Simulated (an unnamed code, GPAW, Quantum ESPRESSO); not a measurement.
## Angle-resolved view of monolayer VO2F

Aim: the bands that angle-resolved photoemission would see on monolayer VO2F, and the vacuum level.

Calculated with the unnamed code, Quantum ESPRESSO 7.5 and GPAW 26.7.0; DFT, PBEsol+U, plane-wave PAW, default files, scalar-relativistic, in the first sound run; inputs show where later runs differ.

### 1. Set-up

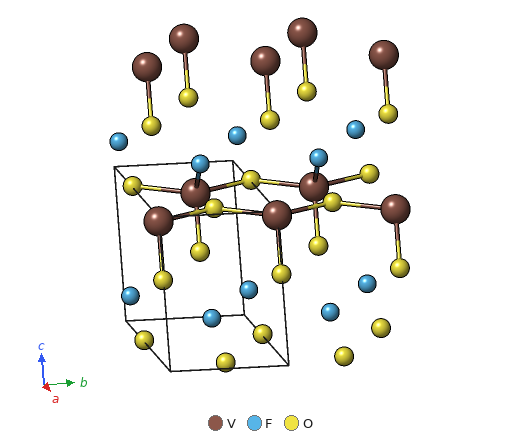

The starting structure, seen slightly off an axis (vanadium brown, fluorine blue, oxygen yellow). 1×2×2 cells are drawn. This picture shows the conventional cell, with its axes. Bonds to atoms that aren't drawn are left out. Some periodic images of atoms are drawn too.

### 2. The crystal that the slab is cut from

The crystal itself, as given and without relaxation, is the reference for what the surface changes.

Contents of input.yaml:

```yaml
crystal:
  lattice:
    - [5.383408, -1.594244, 0.0]
    - [5.383408, 1.594244, 0.0]
    - [-1.476561, 0.0, 3.975826]
  atoms:
    - { symbol: V, position: [0.013001, 0.013001, 0.030661], spin: 2.0 }
    - { symbol: F, position: [0.842663, 0.842663, 0.786225] }
    - { symbol: O, position: [0.585716, 0.585716, 0.98895] }
    - { symbol: O, position: [0.011883, 0.011883, 0.411973] }
magnetization:
  spin_polarized: true
kpoints:
  mp_grid: { grid: [8, 8, 6] }
scf:
  occupations: { method: fermi_dirac, width: 0.02 }
  n_extra_bands: 4
hamiltonian:
  xc: pbesol
  pseudopotentials: { kind: paw }
  hubbard: [{ species: V, l: d, u_eff: 3.25 }]
output:
  forces: true
  stress: true
```

On the command line:

```bash
> dft run input.yaml --threads 4 --pin off --max-ram 12288MiB --backend cpu --events-out ev --progress --plain --runs-dir out
```

Numbers of over 12 decimals in the logs are rounded to 6 here.

What it wrote:

```text
Warning: the band count 20 (scf.n_extra_bands) hosts the net moment |M| = 2.0000 μB (N_el = 32) but caps the reachable moment at 2·n_bands − N_el = 8.0000 μB, below the 21 bands that the automatic rule leaves for it — a moment growing past the seed, or the majority channel's smearing tail, pins there with fewer empty majority states than that count leaves; raise or omit scf.n_extra_bands unless the cap is intended
V: projections on atomic orbitals take those of the free atom [Ne] 3s2 3p6 3d3 4s2, of charge +0.00 (hamiltonian.pseudopotentials.projection_atoms); the dataset's partial waves leave at most 5.8e-7 of an orbital's norm unspanned inside its sphere
F: projections on atomic orbitals take those of the free atom [He] 2s2 2p5, of charge +0.00 (hamiltonian.pseudopotentials.projection_atoms); the dataset's partial waves leave at most 1.6e-8 of an orbital's norm unspanned inside its sphere
O: projections on atomic orbitals take those of the free atom [He] 2s2 2p4, of charge +0.00 (hamiltonian.pseudopotentials.projection_atoms); the dataset's partial waves leave at most 1.9e-8 of an orbital's norm unspanned inside its sphere
scf.n_extra_bands = 4 over 16 filled bands (N_el = 32.0): the run solves 20 bands
Engine: dft, aarch64-unknown-linux-gnu
Pseudopotentials: kind: paw
Pseudopotential: V, paw, valence charge 13, recommended cutoff 420 eV (normal), V.paw
Pseudopotential: F, paw, valence charge 7, recommended cutoff 420 eV (normal), F.paw
Pseudopotential: O, paw, valence charge 6, recommended cutoff 420 eV (normal), O.paw
Functional definition: PBEsol
  exchange = pbesol_x
  correlation = pbesol_c
Crystal: 4 atoms, lattice volume = 68.245 Å³
Basis set: ecut = 420 eV, 1331 PW (Γ), exchange–correlation on 80×80×60 points (8 copies of the dense FFT grid, shifted against one another)
Bands: 20, of which v1, the nominal top of the filled ones, is band 16 counted from 1 (15 counted from 0)
Symmetry: 2 space group operations
Space group: Cm (ITA 8), of the structure as read, at distance tolerance 4.1e-5 Å
Magnetic group: BNS 8.32 (UNI 39), of the structure as read, at distance tolerance 4.1e-5 Å
k-points: 114 of 384 (time reversal used)
Non-local potential: V, projectors of the file, l = 0: 3, l = 1: 2, l = 2: 3, l = 3: 1
Non-local potential: F, projectors of the file, l = 0: 2, l = 1: 2, l = 2: 1
Non-local potential: O, projectors of the file, l = 0: 2, l = 1: 2, l = 2: 1
PAW form: soft (Blöchl's): semilocal exchange-correlation on the pseudo side does not see the compensation charge
PAW frozen core: V, regenerated for the run's functional, and the local potential with it (the file was generated under x = pbe(κ = 0.804, μ = 0.219515), c = pbe(β = 0.066725))
PAW frozen core: F, regenerated for the run's functional, and the local potential with it (the file was generated under x = pbe(κ = 0.804, μ = 0.219515), c = pbe(β = 0.066725))
PAW frozen core: O, regenerated for the run's functional, and the local potential with it (the file was generated under x = pbe(κ = 0.804, μ = 0.219515), c = pbe(β = 0.066725))
PAW one-centre angular grid: V, 590 points (default); XC on 64 Gauss nodes
PAW one-centre angular grid: F, 110 points (default); XC on 64 Gauss nodes
PAW one-centre angular grid: O, 110 points (default); XC on 64 Gauss nodes
Initial density: superposition of atomic densities (chi_scale 0.1, normalization cell, long waves kept (reshape's long-wave potential 0.23 eV rms))
Starting moments: Σ|m| = 2 μB on 1 of 4 sites
Initial wavefunctions: pseudopotential atomic-orbital guess
Functional: x = pbesol(κ = 0.804, μ = 0.123457), c = pbesol(β = 0.046)
SCF iter   1: F=—  HF=-4817.949219 eV  |F-HF|=—  |Δ(HF+E_count)|=         —  Δρ=2.51e-1 (↑2.51e-1 ↓2.17e-1)  dr2=2.12e2  dr2_m=3.41e-1  M=1.679 μB ∫|m|=2.547 μB  β_m=1.00  ethr=3.10e-3  ⟨swp⟩=6.2  Hψ=20900  notcnv=0
preconditioner: auto → none  [metal: Δε(μ)=0.004 eV  Ē_g=10.135 eV  σ=0.020 eV  W_gap=0.05  n_scr=12 (ndim 8)  ℏωp=22.0 eV  f_vac=0.223  D(μ)=5.94/eV (n_scr^D=74)  sad-step TF]
SCF iter   2: F=—  HF=-4809.670240 eV  |F-HF|=—  |Δ(HF+E_count)|=    8.28e0  Δρ=1.52e-1 (↑1.52e-1 ↓8.06e-2)  dr2=2.31e1  dr2_m=2.20e0  M=0.000 μB ∫|m|=0.780 μB  β_m=0.30  ethr=3.10e-3  ⟨swp⟩=4.1  Hψ=15599  notcnv=0
SCF iter   3: F=—  HF=-4806.544222 eV  |F-HF|=—  |Δ(HF+E_count)|=    3.13e0  Δρ=8.24e-2 (↑8.24e-2 ↓5.31e-2)  dr2=7.36e0  dr2_m=7.40e-1  M=0.000 μB ∫|m|=1.337 μB  β_m=0.30  ethr=3.10e-3  ⟨swp⟩=3.0  Hψ=11859  notcnv=0
SCF iter   4: F=—  HF=-4806.048552 eV  |F-HF|=—  |Δ(HF+E_count)|=   4.96e-1  Δρ=7.29e-2 (↑7.29e-2 ↓2.84e-2)  dr2=5.35e0  dr2_m=6.23e-1  M=0.000 μB ∫|m|=0.795 μB  β_m=0.30  ethr=3.10e-3  ⟨swp⟩=2.0  Hψ=10043  notcnv=0
SCF iter   5: F=—  HF=-4805.423120 eV  |F-HF|=—  |Δ(HF+E_count)|=   6.25e-1  Δρ=3.18e-2 (↑3.18e-2 ↓1.50e-2)  dr2=5.40e-1  dr2_m=2.60e-1  M=0.000 μB ∫|m|=0.881 μB  β_m=0.30  ethr=3.10e-3  ⟨swp⟩=2.5  Hψ=10901  notcnv=0
SCF iter   6: F=—  HF=-4805.418313 eV  |F-HF|=—  |Δ(HF+E_count)|=   4.81e-3  Δρ=2.09e-2 (↑2.09e-2 ↓1.32e-2)  dr2=1.71e-1  dr2_m=1.54e-1  M=0.000 μB ∫|m|=0.793 μB  β_m=0.30  ethr=1.69e-3  ⟨swp⟩=2.5  Hψ=6488  notcnv=0
SCF iter   7: F=—  HF=-4805.433137 eV  |F-HF|=—  |Δ(HF+E_count)|=   1.48e-2  Δρ=1.31e-2 (↑1.31e-2 ↓1.20e-2)  dr2=1.55e-2  dr2_m=9.36e-2  M=0.000 μB ∫|m|=0.721 μB  β_m=0.30  ethr=5.34e-4  ⟨swp⟩=2.1  Hψ=7562  notcnv=0
Mixer restart at iter 7: flushing history
spin-set hold released at iteration 7 (site moments contracting): the magnetisation degrees of freedom join the quasi-Newton model from the next iteration; the mixer history was flushed
SCF iter   8: F=—  HF=-4805.457918 eV  |F-HF|=—  |Δ(HF+E_count)|=   2.48e-2  Δρ=1.12e-2 (↑8.87e-3 ↓1.12e-2)  dr2=8.01e-3  dr2_m=6.10e-2  M=0.000 μB ∫|m|=0.654 μB  β_m=0.65  ethr=4.84e-5  ⟨swp⟩=2.3  Hψ=7865  notcnv=0
SCF iter   9: F=—  HF=-4805.584099 eV  |F-HF|=—  |Δ(HF+E_count)|=   1.26e-1  Δρ=2.14e-2 (↑2.14e-2 ↓8.27e-3)  dr2=6.65e-1  dr2_m=3.10e-2  M=0.000 μB ∫|m|=0.408 μB  β_m=0.17  ethr=2.50e-5  ⟨swp⟩=3.4  Hψ=12070  notcnv=0  recentre
[...]
SCF iter  17: F=—  HF=-4805.526438 eV  |F-HF|=—  |Δ(HF+E_count)|=   7.93e-9  Δρ=4.26e-5 (↑3.34e-5 ↓4.26e-5)  dr2=3.23e-6  dr2_m=1.77e-7  M=0.000 μB ∫|m|=0.001 μB  β_m=0.70  ethr=8.10e-9  ⟨swp⟩=2.0  Hψ=7978  notcnv=0
SCF iter  18: F=—  HF=-4805.526438 eV  |F-HF|=—  |Δ(HF+E_count)|=   1.41e-7  Δρ=2.35e-5 (↑2.35e-5 ↓1.39e-5)  dr2=9.22e-7  dr2_m=2.96e-8  M=0.000 μB ∫|m|=0.000 μB  β_m=0.53  ethr=8.10e-9  ⟨swp⟩=2.1  Hψ=6790  notcnv=0
SCF iter  19: F=—  HF=-4805.526438 eV  |F-HF|=—  |Δ(HF+E_count)|=   1.20e-7  Δρ=1.33e-5 (↑9.47e-6 ↓1.33e-5)  dr2=3.17e-7  dr2_m=2.10e-8  M=0.000 μB ∫|m|=0.000 μB  β_m=0.46  ethr=2.88e-9  ⟨swp⟩=2.0  Hψ=6799  notcnv=0
iter 20 did not close the SCF: its close was put off for a magnetic moment that had not settled (scf_convergence_deferred on its scf_iter line)
SCF iter  20: F=-4805.526437 eV  HF=-4805.526438 eV  |F-HF|=2.38e-8  |Δ(HF+E_count)|=   1.80e-8  Δρ=6.53e-6 (↑2.83e-6 ↓6.53e-6)  dr2=3.44e-8  dr2_m=8.12e-9  M=0.000 μB ∫|m|=0.000 μB  β_m=0.61  ethr=3.13e-10  ⟨swp⟩=2.5  Hψ=14215  notcnv=0
iter 21 did not close the SCF: its close was put off for a magnetic moment that had not settled (scf_convergence_deferred on its scf_iter line)
SCF iter  21: F=-4805.526438 eV  HF=-4805.526438 eV  |F-HF|=2.19e-9  |Δ(HF+E_count)|=   6.32e-9  Δρ=1.78e-6 (↑1.14e-6 ↓1.78e-6)  dr2=3.15e-9  dr2_m=7.42e-10  M=0.000 μB ∫|m|=0.000 μB  β_m=0.64  ethr=1.08e-10  ⟨swp⟩=1.9  Hψ=13262  notcnv=0
iter 22 did not close the SCF: its close was put off for a magnetic moment that had not settled (scf_convergence_deferred on its scf_iter line)
SCF iter  22: F=-4805.526438 eV  HF=-4805.526438 eV  |F-HF|=6.69e-10  |Δ(HF+E_count)|=  6.88e-10  Δρ=6.59e-7 (↑6.59e-7 ↓6.13e-7)  dr2=7.70e-10  dr2_m=6.17e-11  M=0.000 μB ∫|m|=0.000 μB  β_m=0.54  ethr=9.83e-12  ⟨swp⟩=1.0  Hψ=12331  notcnv=0
SCF iter  23: F=-4805.526438 eV  HF=-4805.526438 eV  |F-HF|=1.62e-10  |Δ(HF+E_count)|=  6.91e-11  Δρ=4.23e-7 (↑2.94e-7 ↓4.23e-7)  dr2=1.97e-10  dr2_m=2.91e-11  M=0.000 μB ∫|m|=0.000 μB  ethr=2.41e-12  ⟨swp⟩=1.0  Hψ=12765  notcnv=0
SCF 1 converged in 23 iterations: F = -4805.526438 eV  dr2 = 1.97e-10
  greatest PAW one-centre occupation: 1.000 electrons in one spin orbital (limit 2), on the V atom at site 0 (counted from 0), in its partial waves of l = 0
WARN: the starting moments were not kept: the SCF closed with an absolute magnetisation of 7.1e-6 μB, where they sum to 2 μB in size (1 site). That is at most 0.1 of that sum. Measured as dr2_m measures the in/out step, that magnetisation stands 1.9e-11 eV from none, at or under the dr2_threshold of 1.0e-7 eV: it is no larger than a step whose dr2_m would equal this threshold. The system may hold no moment; this SCF  [...]
SCF converged after 23 iterations
Magnetization: 0.0000 μB (16.0000 up, 16.0000 down)
Absolute magnetization: 0.0000 μB (∫|ρ↑−ρ↓|, with the PAW one-centre terms)
Spin contamination: 0.0000 ħ² per cell (⟨S²⟩ above its minimum at these occupations)
Per-site moments (μB) at R_I (Å): [(1.2344211380302745e-6, 0.668842), (-7.132548542941441e-7, 0.727967), (-2.7809971101036423e-7, 0.747330), (-1.4088484916700964e-6, 0.668842)]
Free energy (F): -4805.526438 eV
Harris-Foulkes:  -4805.526438 eV  (|F-HF|=1.62e-10)
Internal energy: -4805.526438 eV  (E = F + TS)
E sigma→0 (E₀):  -4805.526438 eV
Fermi energy:    1.838573 eV
--- Per-component energies (eV) ---
  E_band       = -490.905783
  E_kinetic    = 882.892228
  E_local      = -3841.328199  (includes V_loc(G=0)·N_el)
  E_nonlocal   = 119.600107
  E_hartree    = 1560.486346
  E_xc         = -350.149570
  E_vxc        = -448.119403  (∫ρ·V_xc dr)
  E_hubbard    = 3.489807  (on-site DFT+U / exact-exchange correction)
  E_vhub       = 1.816484  (the Hubbard potential's part of the band-sum identity)
  E_paw        = -1579.492315  (= ΣΔE_a)
  E_vpaw       = -326.746757  (= ΣTr[D̂ρ^β])
  E_aug_tail   = 0.007006  (compensation charges beyond the density's cutoff)
  E_ewald      = -1601.294543
  E_core_change = 0.262698  (= ΣΔE_core)
  E_smearing   = -0.000000  (= −TS)
  E_closure    = 0.000000  (closes the sum)
  Σ components = -4805.526438   (vs F -4805.526438, Δ=0.00e0)
--- Forces (eV/Å), atoms counted from 1 ---
  atom   1  V     -0.65632307    -0.00000000     0.79309209
  atom   2  F      0.87483032    -0.00000000     0.53203286
  atom   3  O     -0.77701359    -0.00000000     0.15583487
  atom   4  O      0.55850970     0.00000000    -1.48095190
  max |Σ_I F_I| component: 7.93e-6 eV/Å
--- Stress (GPa, compression-positive) ---
       -5.213048      -0.000000       0.580752
       -0.000000      -5.655583       0.000000
        0.580752       0.000000      -7.262727
  P = ⅓ Tr σ = -6.0438 GPa (-60.438 kbar)
Occupation matrices written to <dir>
```

It took 22 s on 4 threads of Arm Neoverse V1, shared host; peak memory 0.72 GiB; 87 s of CPU time.

Reading the cycles: dr2 is the Hartree energy of the density residual (eV), the measure of convergence; HF is the Harris–Foulkes estimate of the energy, which meets the free energy F at convergence.

Numbers from this step:

| Item | Value |
| --- | --- |
| free energy | -4805.5264 eV |
| Fermi energy | 1.839 eV |
| gap by band count | 2.500 eV |
| symmetry operations | 2 |
| pressure | -6.044 GPa |

The starting moments died away, so the state found is non-magnetic.

[end of part 1 of 9]

[Logs are printed without paths, hosts, clocks, repeated set-up lines and the standing remarks that a program may print on its own settings, such as how far it seeks lower states.]

[Hosts, paths, dates, database ids (printed as entryN), source tags and the programs' standing remarks are cut or masked in the printed files.]

[Maps of the electrostatic potential energy from the unnamed code leave out the sawtooth potential of an applied field or a dipole correction, so their vacuum need not be flat; work functions include it.]
